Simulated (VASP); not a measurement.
# Mg₃Sb₂: crystal structure

Mg₃Sb₂ in the trigonal space group P3̄m1; a = 4.555 Å and c = 7.188 Å. Cell and atoms were relaxed with PBEsol in VASP.

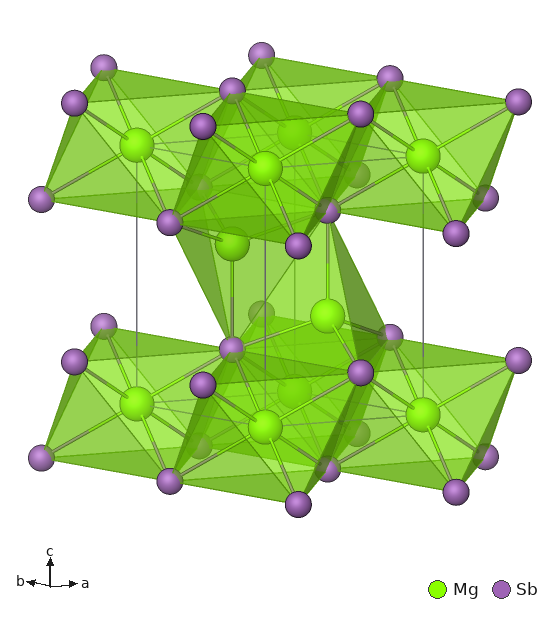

The Mg atoms sit inside the shaded polyhedra. Thin lines mark the conventional cell. Atoms beyond the cell are drawn where they complete the neighbours of those inside.

Of the 3 Mg atoms in the cell, 2 have four Sb neighbours, 2.83–2.94 Å away, at the corners of a tetrahedron. The other 1 has six Sb neighbours, 3.08 Å away, at the corners of an octahedron. Each Sb is bound to seven Mg. The bonds link all atoms into one three-dimensional net.

The conventional cell holds 1 formula unit in 129.2 Å³, which makes a density of 4.07 g/cm³.

Cost of the run (VASP, cell relaxation, PBEsol, Mg3Sb2, 5 atoms, k-mesh 10×10×6, cutoff 450 eV): 2.2 min of wall time on 4 MPI ranks of AMD EPYC 7R43 (Zen 3), shared host.
